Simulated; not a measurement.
# GaP (F-43m): band gap by G0W0 on PBE

Wanted: the fundamental gap of GaP (F-43m) with a many-body correction, and what it costs.

Method: PBE, then G0W0 on it, plane waves, PAW.

**The experiments to reproduce.**

- Gap 2.25 ± 0.04 eV: optical gap from Tauc plot (fundamental, indirect); spectroscopic ellipsometry, Tauc-Lorentz fit and Tauc plot; 300 K; film (GaP layer on Si reference sample) on Si (“Assessment of GaPSb/Si tandem material association properties for photoelectrochemical cells”, 2020, arxiv:2002.02774).

This is a report of a sequence of runs, with most program output left out.

## (1) The structure

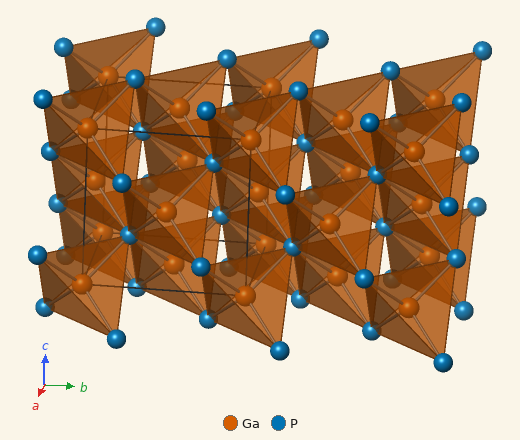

Start, viewed slightly off an axis; gallium orange, phosphorus blue. 1×2×1 cells are drawn. This picture shows the conventional cell, with its axes. Some periodic images of atoms are drawn too.

The cell and positions come from the Crystallography Open Database and are kept as given unless a step says otherwise. The default PAW set here is soft_2. Its files were made with PBE.

## (2) Bands along the symmetry lines

Levels along a band path, at the cheap level, show where the edges lie and whether the meshes to come will hold them.

This step: DFT, PBE, plane waves, PAW.

Contents of input.yaml:

```yaml
crystal:
  lattice:
    - [0.0, 2.72525, 2.72525]
    - [2.72525, 0.0, 2.72525]
    - [2.72525, 2.72525, 0.0]
  atoms:
    - { symbol: Ga, position: [0.0, 0.0, 0.0] }
    - { symbol: P, position: [0.25, 0.25, 0.25] }
kpoints:
  mp_grid: { grid: [8, 8, 8] }
  band_path:
    path:
      - [[0.0, 0.0, 0.0], [-0.5, -0.5, 0.0], [-0.375, -0.375, 0.25]]
      - [[-0.375, 0.0, 0.375], [0.0, 0.0, 0.0], [0.0, 0.0, 0.5], [-0.5, -0.25, 0.25], [-0.5, -0.5, 0.0]]
    npoints: 10
hamiltonian:
  xc: pbe
scf:
  occupations: { method: fermi_dirac, width: 0.02 }
  n_extra_bands: 4
output:
  eigenvalues: true
  write_density: true
  write_potential: true
  elf: true
  volumetric_format: npy
```

Run with:

```
$ dft run input.yaml --threads 3 --pin off --max-ram 64512MiB --backend cuda --events-out ev --progress --plain --runs-dir out --devices 1 --max-vram 24GiB  # rebuilt from the run's record
```

It took 2.4 s on 1 × NVIDIA H100 80GB HBM3 (shared by 3 runs) with 3 threads of AMD EPYC 7R13 (Zen 3), shared host; peak memory 0.93 GiB.

Numbers from this step:

| Property | Result |
| --- | --- |
| filled bands | 9 |
| gap | 1.603 eV |
| valence top at | Γ |
| conduction bottom at | k = (-0.450, -0.450, 0.000) |
| least direct gap | 1.828 eV |

The gap is indirect, with the least direct gap 0.23 eV higher.

Electronic bands along the path, in eV, zero at the top of the highest nominally filled band:

| point | band 6 | band 7 | band 8 | band 9 | band 10 | band 11 | band 12 | band 13 |
| --- | --- | --- | --- | --- | --- | --- | --- | --- |
| Γ | -12.49 | 0.00 | 0.00 | 0.00 | 1.83 | 3.89 | 3.89 | 3.89 |
| X | -9.53 | -6.75 | -2.68 | -2.68 | 1.65 | 1.82 | 10.58 | 10.58 |
| U | -9.56 | -6.55 | -3.94 | -2.25 | 2.19 | 4.80 | 8.23 | 8.25 |
| jump to K | -9.56 | -6.55 | -3.94 | -2.25 | 2.19 | 4.80 | 8.23 | 8.25 |
| Γ | -12.49 | 0.00 | 0.00 | 0.00 | 1.83 | 3.89 | 3.89 | 3.89 |
| L | -10.43 | -6.63 | -1.12 | -1.12 | 1.67 | 4.71 | 4.71 | 8.28 |
| W | -9.43 | -6.55 | -3.57 | -3.42 | 4.70 | 4.86 | 6.10 | 6.14 |
| X | -9.53 | -6.75 | -2.68 | -2.68 | 1.65 | 1.82 | 10.58 | 10.58 |

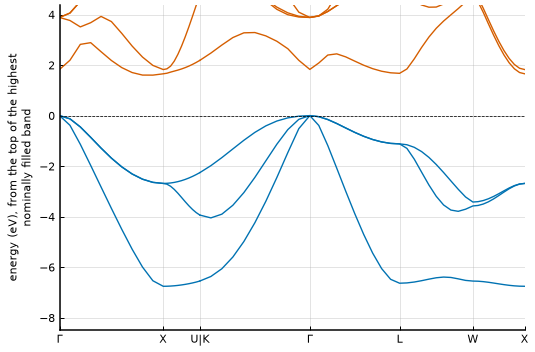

Electronic bands along the path; lines of filled and empty bands in two colours.

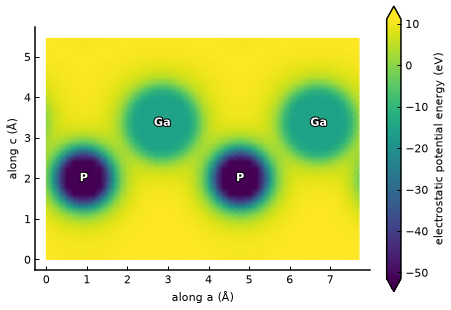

Electrostatic potential energy in the ac plane of a cell with a along [110], b along [-110] and c along [001] of the cube at fractional y = 0.000, with atoms of Ga and P within 0.2 Å of it. With pseudopotentials it is smooth inside the atoms' cores, unlike the true potential. The map starts off the cell's origin, so that atoms lie inside it.

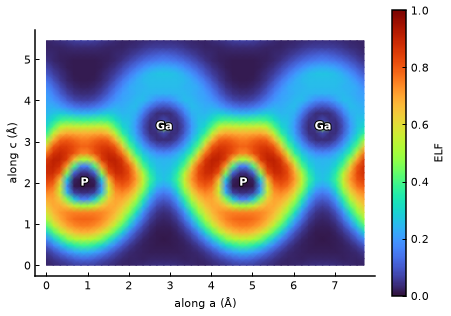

ELF in the ac plane of a cell with a along [110], b along [-110] and c along [001] of the cube at fractional y = 0.000, with atoms of Ga and P within 0.2 Å of it. It is the smooth field of the valence electrons, not physical close to the nuclei. The map starts off the cell's origin, so that atoms lie inside it.

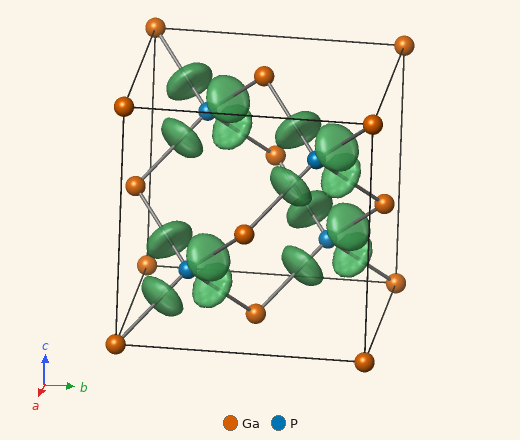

Surface of ELF = 0.83. Bonds to atoms that aren't drawn are left out.

## (3) One-shot GW

G0W0 replaces the xc potential by the self-energy, built once from these orbitals. Only a window of levels is corrected, while the sums run over the empty bands that the input names.

This step: G0W0 on PBE, plane waves, PAW.

input.yaml, the sections that differ from step 2:

```yaml
kpoints:
  mp_grid: { grid: [6, 6, 6] }
scf:
  occupations: { method: fixed }
gw:
  n_empty_bands: 259
  ecut_chi: 200.0
  qp_bands: [v2, c2]
  qp_kpoints: band_edges
  screening: { model: contour_deformation }
# crystal, hamiltonian: as in step 2
# output: removed
```

It took 12 s on 1 × NVIDIA H100 80GB HBM3 (shared by 3 runs) with 3 threads; peak memory 1.3 GiB.

Numbers from this step:

| Property | Result |
| --- | --- |
| bands summed | 268 |
| RPA ε∞ on this mesh (eigenvalues) | 12.17, 12.17, 12.17 |
| plane waves in the screening matrix | 259 |
| q-points in the mesh | 216 |
| G0W0 gap on the mesh | 2.187 eV |
| k of the valence top | 0, 0, 0 |
| k of the conduction bottom | 0, -0.5, -0.5 |
| starting gap on the mesh | 1.651 eV |
| Z at the valence top | 0.7649 |
| Z at the conduction bottom | 0.7926 |
| least direct G0W0 gap on the computed points | 2.604 eV |

The gap on the mesh goes from 1.65 eV to 2.19 eV, a correction of +0.54 eV. Between the two edge states, bare exchange in place of the xc potential would open the gap by 5.43 eV, and correlation takes back 4.90 eV. The start differs from the 1.60 eV found before because this mesh misses an edge.

Limits: finite bands, cutoff and mesh; no spin-orbit coupling. v1 is the top filled band, c1 the lowest empty one. The levels before and after the correction (eV, zero at the valence-band top of each column):

|  | conduction bottom | valence top |
| --- | --- | --- |
| Kohn-Sham | 1.65 | 0.00 |
| G0W0 | 2.19 | 0.00 |

|  | level | occupation | energy (eV) |
| --- | --- | --- | --- |
| Kohn-Sham | Γ v2-v1 | 2 | 0.000 |
| Kohn-Sham | Γ c1 | 0 | 1.827 |
| Kohn-Sham | Γ c2 | 0 | 3.881 |
| Kohn-Sham | (0 -0.5 -0.5) v2-v1 | 2 | -2.685 |
| Kohn-Sham | (0 -0.5 -0.5) c1 | 0 | 1.651 |
| Kohn-Sham | (0 -0.5 -0.5) c2 | 0 | 1.820 |
| G0W0 | Γ v2-v1 | 2 | 0.000 |
| G0W0 | Γ c1 | 0 | 2.604 |
| G0W0 | Γ c2 | 0 | 4.630 |
| G0W0 | (0 -0.5 -0.5) v2-v1 | 2 | -2.778 |
| G0W0 | (0 -0.5 -0.5) c1 | 0 | 2.187 |
| G0W0 | (0 -0.5 -0.5) c2 | 0 | 2.469 |

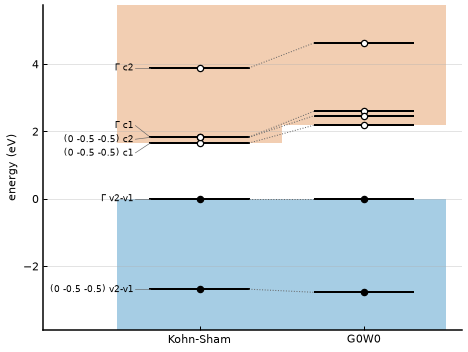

Levels before and after the correction. Shaded: valence and conduction bands. Filled marks are occupied levels, open marks empty ones.

How the two edges are built up, in eV (the quasiparticle level is the starting level plus Σx plus Σc less Vxc):

| run | edge | start | Σx | Σc | Vxc | Z | QP |
| --- | --- | --- | --- | --- | --- | --- | --- |
| G0W0 | valence top | 7.09 | -17.15 | 1.09 | -15.40 | 0.76 | 6.44 |
| G0W0 | conduction bottom | 8.74 | -6.90 | -3.80 | -10.59 | 0.79 | 8.63 |

The mesh misses an edge: the PBE gap is 1.65 eV on it and 1.60 eV over path and its own mesh together. Taking the shift of +0.54 eV as rigid gives 2.14 eV for the zone.

## (4) What spin-orbit coupling does to the gap

The many-body steps leave out spin-orbit coupling, so its effect is taken from a two-component run, with twice the bands.

This step: DFT, PBE with spin-orbit coupling, plane waves, PAW.

input.yaml, the sections that differ from step 3:

```yaml
kpoints:
  mp_grid: { grid: [8, 8, 8] }
  band_path:
    path:
      - [0.0, 0.0, 0.0]
      - [-0.5, -0.5, 0.0]
      - [-0.375, -0.375, 0.25]
      - [-0.375, 0.0, 0.375]
      - [0.0, 0.0, 0.5]
      - [-0.5, -0.25, 0.25]
      - [-0.45, -0.45, 0.0]
    npoints: 1
scf:
  occupations: { method: fixed }
  n_extra_bands: 8
magnetization:
  noncollinear: true
  spin_orbit: true
output:
  eigenvalues: true
# crystal, hamiltonian: as in step 3
# gw: removed
```

Wall time 6.7 s (1 × NVIDIA H100 80GB HBM3 (shared by 3 runs) with 3 threads); peak memory 0.96 GiB.

This step gave:

```yaml
gap: 1.575 eV
valence_top_at: Γ
conduction_bottom_at: k = (-0.450, -0.450, 0.000)
least_direct_gap: 1.801 eV
```

The gap stands −0.03 eV against PBE.

With spin-orbit coupling the PBE gap goes from 1.603 eV to 1.575 eV, a change of −0.028 eV, read at the same corners and edge points and on the mesh. Added to the G0W0 gap, 2.139 eV (2.187 eV on the mesh, less 0.048 eV for edges off it), it gives 2.111 eV.

## (5) What came out

```
PBE gap                              : 1.60 eV, indirect
G0W0 gap on the mesh                 : 2.19 eV, from k = Γ to k = (0.000, -0.500, -0.500)
G0W0 gap over the zone (rigid shift) : 2.14 eV
with the spin-orbit change           : 2.11 eV
GW settings                          : 6×6×6 mesh, 259 empty bands, screening to 200 eV
known limits                         : not at the basis limit
```

G0W0 changes the gap by +0.54 eV, from 1.65 eV to 2.19 eV on the mesh: the valence edge shifts by −0.65 eV and the conduction edge by −0.12 eV on the run's own scale. Z is 0.76 and 0.79 at the edges, as usual for well-defined quasiparticles. The GW step took 12 s, about 5.1 times the 2.4 s of the PBE step. The run is at finite bands, cutoff and mesh; with a second rung (129 bands and 120 eV gave 2.12 eV, 268 bands and 200 eV 2.19 eV), a line in one over the bands estimates the limit at 2.25 eV on this mesh. Against experiment, by G0W0@PBE with the spin-orbit change: the gap of 2.11 eV lies −0.14 eV from the measured 2.25 ± 0.04 eV (indirect, 300 K, on Si, 2020). The step to the limit would move the fundamental gap by +0.06 eV. The calculation has static nuclei and no excitons; a measured gap holds zero-point and thermal motion, which mostly lowers it.

[Paths, hosts, dates, memory and timing lines, banners, echoed tables and standing remarks are left out of the program output.]

[Logs are printed without paths, hosts, clocks, repeated set-up lines and the standing remarks that a program may print on its own settings, such as how far it seeks lower states.]

[Runs of the session that timed out or met a known fault of the program may be left out.]

[Cells called generated may have been cut or substituted from an entry of the Crystallography Open Database or the Materials Project.]

[Hosts, paths, dates, database ids (printed as entryN), source tags and the programs' standing remarks are cut or masked in the printed files.]
